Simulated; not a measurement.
## Run report: La3ScAs8, single-point calculation

La3ScAs8 (12 atoms in the cell), computed with DFT, PBE, plane waves, PAW, Ueff = 5 eV on La f, no spin polarisation.

The structure derives from a Materials Project entry. Figures and captions count atoms from 1; the log counts them from 0 in places.

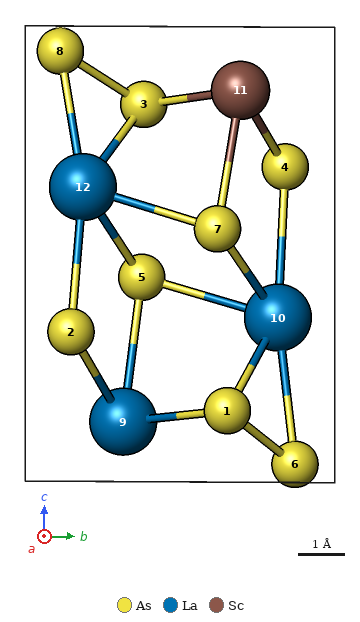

Figure 1. The structure as given in the input (ball-and-stick view of the cell of the calculation, along the a axis; atoms are numbered from 1 in the order of the input).

## Input file
```yaml
crystal:
  lattice:
    - [-4.1443608081, 0.003786413, 0.0080217324]
    - [0.006186616, -6.8751359454, -0.0183601612]
    - [1.1350669507, 0.0259824071, 10.1080256302]
  atoms:
    - { symbol: As, position: [0.7069722714, 0.6530238142, 0.15702675] }
    - { symbol: As, position: [0.7858685774, 0.1479205057, 0.3284588474] }
    - { symbol: As, position: [0.3181682479, 0.3828761179, 0.8287151821] }
    - { symbol: As, position: [0.2189786513, 0.8399120129, 0.6930491341] }
    - { symbol: As, position: [0.1862784782, 0.3764542193, 0.4488770796] }
    - { symbol: As, position: [0.2913107833, 0.8713963756, 0.0400288183] }
    - { symbol: As, position: [0.8327942496, 0.6212442834, 0.5563292583] }
    - { symbol: As, position: [0.6624947367, 0.113693549, 0.9449243046] }
    - { symbol: La, position: [0.2155570981, 0.3166174088, 0.1316978701] }
    - { symbol: La, position: [0.2750315742, 0.8164172236, 0.3621341982] }
    - { symbol: Sc, position: [0.7616386747, 0.6954308648, 0.8606075637] }
    - { symbol: La, position: [0.7485595968, 0.186409804, 0.6464473887] }
  symmetry: { detect: false }
basis:
  ecutwfc: 420
kpoints:
  mp_grid: { grid: [6, 4, 2] }
hamiltonian:
  xc: pbe
  hubbard: { sites: [{ species: La, l: f, u_eff: 5.0 }], double_counting: amf }
scf:
  occupations: { method: gaussian, width: 0.05 }
output:
  forces: true
  eigenvalues: true
  stress: true
```

Run as:
```bash
dft run input.yaml --threads 8 --pin off --max-ram 14336MiB --backend cpu --events-out ev --progress --plain --runs-dir out
```

## Log
```
As: projections on atomic orbitals take those of the free atom [Ar] 3d10 4s2 4p3, of charge +0.00 (hamiltonian.pseudopotentials.projection_atoms); the dataset's partial waves leave at most 1.7e-6 of an orbital's norm unspanned inside its sphere
La: projections on atomic orbitals take those of the free atom [Kr 4d10] 4f0 5s2 5p6 5d1 6s2, of charge +0.00 (hamiltonian.pseudopotentials.projection_atoms); the dataset's partial waves leave at most 1.9e-5 of an orbital's norm unspanned inside its sphere
Sc: projections on atomic orbitals take those of the free atom [Ne] 3s2 3p6 3d1 4s2, of charge +0.00 (hamiltonian.pseudopotentials.projection_atoms); the dataset's partial waves leave at most 3.7e-7 of an orbital's norm unspanned inside its sphere
Engine: dft, aarch64-unknown-linux-gnu
Pseudopotentials: kind: paw
Pseudopotential: As, paw, valence charge 15, recommended cutoff 420 eV (normal), As.paw
Pseudopotential: La, paw, valence charge 11, recommended cutoff 420 eV (normal), La.paw
Pseudopotential: Sc, paw, valence charge 11, recommended cutoff 420 eV (normal), Sc.paw
Functional definition: PBE
  parameter kappa = 0.804
  parameter beta = 0.06672455060314922
  exchange = pbe_x(kappa = kappa, mu = beta*pi^2/3)
  correlation = pbe_c(beta = beta)
Crystal: 12 atoms, lattice volume = 288.069 Å³
Basis set: ecut = 420 eV, 5593 PW (Γ), exchange–correlation on 60×96×144 points (8 copies of the dense FFT grid, shifted against one another)
Bands: 99, of which v1, the nominal top of the filled ones, is band 82 counted from 1 (81 counted from 0)
Symmetry: 1 space group operations
k-points: 28 of 48 (time reversal used)
Non-local potential: As, projectors of the file, l = 0: 2, l = 1: 2, l = 2: 3, l = 3: 1
Non-local potential: La, projectors of the file, l = 0: 3, l = 1: 2, l = 2: 2, l = 3: 3
Non-local potential: Sc, projectors of the file, l = 0: 3, l = 1: 2, l = 2: 3, l = 3: 1
PAW form: soft (Blöchl's): semilocal exchange-correlation on the pseudo side does not see the compensation charge
PAW one-centre angular grid: As, 590 points (default); XC on 64 Gauss nodes
PAW one-centre angular grid: La, 590 points (default); XC on 64 Gauss nodes
PAW one-centre angular grid: Sc, 590 points (default); XC on 64 Gauss nodes
Initial density: superposition of atomic densities (chi_scale 0.1, normalization cell, long waves of neutral atoms under a Hubbard term (reshape's long-wave potential 0.14 eV rms, cloud 3.26 Å wide))
Initial wavefunctions: pseudopotential atomic-orbital guess
Functional: x = pbe(κ = 0.804, μ = 0.2195149727645171), c = pbe(β = 0.06672455060314922)
SCF iter   1: F=—  HF=-59752.997504 eV  |F-HF|=—  |Δ(HF+E_count)|=         —  Δρ=6.24e-2  dr2=3.97e1  ethr=3.10e-3  ⟨swp⟩=4.6  Hψ=9137  notcnv=0
preconditioner: auto → Kerker (q_TF=auto, 2.484 Å⁻¹)  [metal: Δε(μ)=0.040 eV  Ē_g=8.230 eV  σ=0.050 eV  W_gap=0.38  n_scr=74 (ndim 8)  ℏωp=18.3 eV  f_vac=0.000  D(μ)=3.75/eV (n_scr^D=12)]
SCF iter   2: F=—  HF=-59748.293553 eV  |F-HF|=—  |Δ(HF+E_count)|=    4.70e0  Δρ=2.74e-2  dr2=5.06e0  ethr=3.10e-3  ⟨swp⟩=5.5  Hψ=5012  notcnv=0  defer=300
preconditioner: auto → Resta (q_TF=auto, 2.484 Å⁻¹)  ε∞=4.6  [insulator: Δε(μ)=0.053 eV  Ē_g=9.688 eV  σ=0.050 eV  W_gap=0.53  n_scr=74 (ndim 8)  ℏωp=18.3 eV  f_vac=0.000  D(μ)=0.97/eV (n_scr^D=2)  ε∞_Penn≈4.6]
SCF iter   3: F=—  HF=-59747.132803 eV  |F-HF|=—  |Δ(HF+E_count)|=    1.16e0  Δρ=1.31e-2  dr2=7.71e-1  ethr=3.09e-3  ⟨swp⟩=4.3  Hψ=3682  notcnv=0  defer=308
SCF iter   4: F=—  HF=-59746.914175 eV  |F-HF|=—  |Δ(HF+E_count)|=   2.19e-1  Δρ=3.52e-3  dr2=9.87e-2  ethr=4.70e-4  ⟨swp⟩=5.0  Hψ=3963  notcnv=0  defer=318
SCF iter   5: F=—  HF=-59746.905290 eV  |F-HF|=—  |Δ(HF+E_count)|=   8.88e-3  Δρ=1.70e-3  dr2=2.86e-2  ethr=6.02e-5  ⟨swp⟩=4.6  Hψ=4421  notcnv=0  defer=319
SCF iter   6: F=—  HF=-59746.903774 eV  |F-HF|=—  |Δ(HF+E_count)|=   1.52e-3  Δρ=9.48e-4  dr2=6.05e-3  ethr=1.74e-5  ⟨swp⟩=3.6  Hψ=4046  notcnv=0  defer=319
SCF iter   7: F=—  HF=-59746.903430 eV  |F-HF|=—  |Δ(HF+E_count)|=   3.44e-4  Δρ=3.78e-4  dr2=8.44e-4  ethr=3.69e-6  ⟨swp⟩=2.4  Hψ=5070  notcnv=0  defer=319
SCF iter   8: F=—  HF=-59746.903443 eV  |F-HF|=—  |Δ(HF+E_count)|=   1.34e-5  Δρ=1.33e-4  dr2=7.95e-5  ethr=5.15e-7  ⟨swp⟩=2.3  Hψ=3437  notcnv=0  defer=316
SCF iter   9: F=—  HF=-59746.903558 eV  |F-HF|=—  |Δ(HF+E_count)|=   1.15e-4  Δρ=4.59e-5  dr2=8.95e-6  ethr=4.85e-8  ⟨swp⟩=2.0  Hψ=4400  notcnv=0  defer=316
SCF iter  10: F=—  HF=-59746.903561 eV  |F-HF|=—  |Δ(HF+E_count)|=   2.77e-6  Δρ=1.47e-5  dr2=1.02e-6  ethr=5.46e-9  ⟨swp⟩=2.0  Hψ=4690  notcnv=0  defer=316
SCF iter  11: F=—  HF=-59746.903561 eV  |F-HF|=—  |Δ(HF+E_count)|=   4.26e-7  Δρ=5.71e-6  dr2=1.08e-7  ethr=6.24e-10  ⟨swp⟩=2.0  Hψ=4725  notcnv=0  defer=316
SCF iter  12: F=-59746.903561 eV  HF=-59746.903561 eV  |F-HF|=3.77e-9  |Δ(HF+E_count)|=   6.83e-8  Δρ=2.39e-6  dr2=2.02e-8  ethr=6.10e-11  ⟨swp⟩=15.9  Hψ=17527  notcnv=0
SCF 1 converged in 12 iterations: F = -59746.903561 eV  dr2 = 2.02e-8
  greatest PAW one-centre occupation: 0.999 electrons in one spin orbital (limit 2), on the As atom at site 5 (counted from 0), in its partial waves of l = 2
```

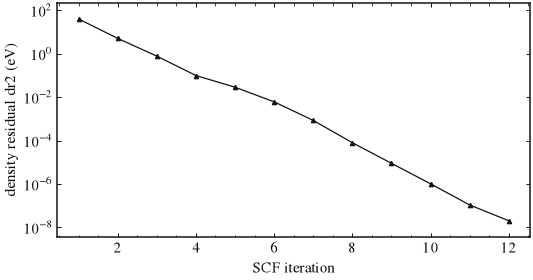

Figure 2. Convergence of the self-consistent field: density residual dr2 against the SCF iteration. The residual falls at every step.

```
SCF converged after 12 iterations
Free energy (F): -59746.903561 eV
Harris-Foulkes:  -59746.903561 eV  (|F-HF|=3.77e-9)
Internal energy: -59746.903040 eV  (E = F + TS)
E sigma→0 (E₀):  -59746.903300 eV
Entropy (-TS):   -0.000522 eV (-0.043 meV/atom)
Fermi energy:    11.272534 eV
--- Per-component energies (eV) ---
  E_band       = -1994.986708
  E_kinetic    = 1663.219908
  E_local      = -16065.786144  (includes V_loc(G=0)·N_el)
  E_nonlocal   = -4995.225391
  E_hartree    = 8532.431959
  E_xc         = -1160.094831
  E_vxc        = -1211.345053  (∫ρ·V_xc dr)
  E_hubbard    = -0.004082  (on-site DFT+U / exact-exchange correction)
  E_vhub       = -0.008163  (the Hubbard potential's part of the band-sum identity)
  E_paw        = -31886.598462  (= ΣΔE_a)
  E_vpaw       = 1549.285363  (= ΣTr[D̂ρ^β])
  E_aug_tail   = 0.000071  (compensation charges beyond the density's cutoff)
  E_ewald      = -15834.846070
  E_smearing   = -0.000522  (= −TS)
  E_closure    = 0.000000  (closes the sum)
  Σ components = -59746.903561   (vs F -59746.903561, Δ=0.00e0)
DFT+U double counting: amf (around mean field; hamiltonian.hubbard.double_counting)
--- Forces (eV/Å), atoms counted from 1 ---
  atom   1  As    -0.00091685     0.00510096    -0.00134272
  atom   2  As    -0.00127985    -0.00039232    -0.00062564
  atom   3  As    -0.00016055    -0.00153504    -0.00097964
  atom   4  As     0.00406012     0.00319822     0.00079646
  atom   5  As     0.00288527     0.00022954     0.00181535
  atom   6  As    -0.00239946    -0.00053022     0.00020180
  atom   7  As    -0.00250650     0.00148396    -0.00545379
  atom   8  As     0.00322635     0.00146960     0.00016064
  atom   9  La    -0.00127016    -0.00037193     0.00301825
  atom  10  La    -0.00368527    -0.00048888    -0.00141838
  atom  11  Sc     0.00055347    -0.00119764     0.00044550
  atom  12  La     0.00149564    -0.00700248     0.00338699
  max |Σ_I F_I| component: 3.62e-5 eV/Å
--- Stress (GPa, compression-positive) ---
       -0.001957      -0.005260      -0.021981
       -0.005260       0.002808       0.005065
       -0.021981       0.005066       0.004587
  P = ⅓ Tr σ = 0.0018 GPa (0.018 kbar)
--- Band table (eV; the first three rows and the last of 28) ---
  k-point 0: bands = ["-38.8259", "-24.5488", "-24.5376", "-24.4247", "-24.4060", "-24.3975", "-24.3897", "-24.3721", "-24.3273", "-24.3167", "-24.2909", "-24.2796", "-24.2756", "-24.2459", "-24.2288", "-24.2156", "-24.2002", "-24.1939", "-24.1719", "-24.1656", "-24.1447", "-23.9645", "-23.9355", "-23.9260", "-23.9239", "-23.8981", "-23.8797", "-23.8763", "-23.8577", "-23.8390", "-23.8265", "-23.8254", "-23.8237", "-23.8164", "-23.8136", "-23.7909", "-23.7841", "-23.7159", "-23.7082", "-23.7040", "-23.6959", "-21.2814", "-21.1828", "-21.1650", "-17.5014", "-17.4345", "-17.3578", "-5.3068", "-5.2682", "-5.2349", "-5.0945", "-5.0091", "-4.9482", "-4.8767", "-4.7873", "-4.7656", "-1.7041", "-1.0242", "-0.0849", "0.1789", "1.5856", "1.8495", "2.9192", "3.1776", "7.0365", "7.4326", "7.6064", "7.8703", "8.1236", "8.3245", "8.4900", "8.6867", "9.0574", "9.2828", "9.3696", "9.6301", "9.7252", "9.8428", "10.0961", "10.4580", "10.6390", "10.8423", "11.7361", "11.7755", "12.0406", "12.3498", "12.4497", "12.8066", "12.8905", "12.9693", "13.0604", "13.1095", "13.1250", "13.2383", "13.2813", "13.3729", "13.4046", "13.4397", "13.4727"]
  k-point 1: bands = ["-38.8259", "-24.5488", "-24.5376", "-24.4247", "-24.4060", "-24.3975", "-24.3897", "-24.3721", "-24.3273", "-24.3167", "-24.2909", "-24.2796", "-24.2756", "-24.2459", "-24.2288", "-24.2156", "-24.2002", "-24.1939", "-24.1719", "-24.1656", "-24.1447", "-23.9645", "-23.9355", "-23.9260", "-23.9239", "-23.8981", "-23.8797", "-23.8763", "-23.8577", "-23.8390", "-23.8265", "-23.8254", "-23.8237", "-23.8164", "-23.8136", "-23.7909", "-23.7841", "-23.7159", "-23.7082", "-23.7040", "-23.6959", "-21.2814", "-21.1829", "-21.1649", "-17.5014", "-17.4345", "-17.3578", "-5.3172", "-5.2497", "-5.1609", "-5.1304", "-5.0662", "-4.9478", "-4.8771", "-4.7882", "-4.7652", "-1.4551", "-1.3170", "-0.0822", "0.2524", "1.5758", "1.7835", "3.0471", "3.0912", "7.1569", "7.4129", "7.6042", "7.8827", "8.3170", "8.4480", "8.6044", "8.6977", "8.8078", "9.0203", "9.4278", "9.6624", "9.7480", "9.8326", "10.0126", "10.1717", "10.6334", "10.7493", "11.6959", "11.8473", "12.1017", "12.2628", "12.4119", "12.4783", "12.8443", "12.8958", "13.0515", "13.1081", "13.1700", "13.3324", "13.3883", "13.4252", "13.4430", "13.4579", "13.4919"]
  k-point 2: bands = ["-38.8259", "-24.5488", "-24.5376", "-24.4247", "-24.4060", "-24.3975", "-24.3897", "-24.3721", "-24.3273", "-24.3167", "-24.2909", "-24.2796", "-24.2756", "-24.2459", "-24.2288", "-24.2156", "-24.2002", "-24.1939", "-24.1719", "-24.1656", "-24.1447", "-23.9645", "-23.9355", "-23.9260", "-23.9239", "-23.8981", "-23.8797", "-23.8763", "-23.8577", "-23.8390", "-23.8265", "-23.8253", "-23.8238", "-23.8164", "-23.8136", "-23.7909", "-23.7841", "-23.7159", "-23.7082", "-23.7040", "-23.6959", "-21.2808", "-21.1829", "-21.1655", "-17.5014", "-17.4345", "-17.3578", "-5.3807", "-5.2950", "-5.1761", "-5.0753", "-4.9976", "-4.9683", "-4.8722", "-4.7876", "-4.7691", "-1.5282", "-0.9839", "-0.0974", "0.1326", "1.4080", "1.6913", "3.0864", "3.2037", "6.8413", "7.1080", "7.8243", "7.9282", "8.2782", "8.3982", "8.5363", "8.8891", "8.9563", "9.2699", "9.4666", "9.5945", "9.7414", "9.9895", "10.0608", "10.3380", "10.3780", "10.6739", "11.6865", "11.8847", "12.1318", "12.3873", "12.5027", "12.8010", "12.9143", "12.9597", "13.0932", "13.1299", "13.2264", "13.2697", "13.2917", "13.3613", "13.4204", "13.4457", "13.5028"]
  k-point 27: bands = ["-38.8251", "-24.5473", "-24.5365", "-24.4247", "-24.4026", "-24.3977", "-24.3881", "-24.3734", "-24.3282", "-24.3204", "-24.2908", "-24.2796", "-24.2755", "-24.2471", "-24.2279", "-24.2141", "-24.2001", "-24.1943", "-24.1722", "-24.1662", "-24.1442", "-23.9649", "-23.9354", "-23.9268", "-23.9238", "-23.8977", "-23.8797", "-23.8763", "-23.8582", "-23.8387", "-23.8262", "-23.8254", "-23.8239", "-23.8161", "-23.8136", "-23.7914", "-23.7839", "-23.7167", "-23.7079", "-23.7046", "-23.6955", "-21.2559", "-21.1595", "-21.1417", "-17.5090", "-17.4313", "-17.3689", "-5.3489", "-5.3243", "-5.2328", "-5.1607", "-5.1316", "-5.0154", "-4.9752", "-4.9213", "-4.9015", "-0.6911", "-0.5832", "0.2179", "0.5380", "1.5625", "1.7645", "1.9683", "2.0709", "6.3761", "6.4073", "6.7075", "6.8426", "7.7145", "7.9731", "8.2277", "8.5036", "8.7910", "8.8687", "9.0658", "9.2451", "9.4100", "9.5638", "9.8784", "9.9995", "10.5612", "10.7489", "11.6762", "11.9130", "12.7339", "12.9452", "12.9759", "13.1455", "13.2293", "13.2943", "13.3059", "13.3618", "13.3984", "13.4535", "13.4859", "13.4969", "13.5116", "13.5503", "13.5854"]
Occupation matrices written to [file]
```

## Key numbers

```csv
quantity,value
outcome,converged
electrons treated,164
free energy,−59746.9036 eV
Fermi energy,11.273 eV
gap on the k-point mesh,0.09 eV
largest force (length of the vector),0.008 eV/Å
hardware,"8 threads of Arm Neoverse V2, 24 GiB of memory available, shared host"
wall time,16 s (CPU time 2.1 min)
peak memory,2.2 GiB
```

## Notes

Settings chosen away from the usual ones: crystal.symmetry set to {"detect": false}; hamiltonian.hubbard set to {"sites": [{"species": "La", "l": "f", "u_eff": 5.0}], "double_counting": "amf"}.
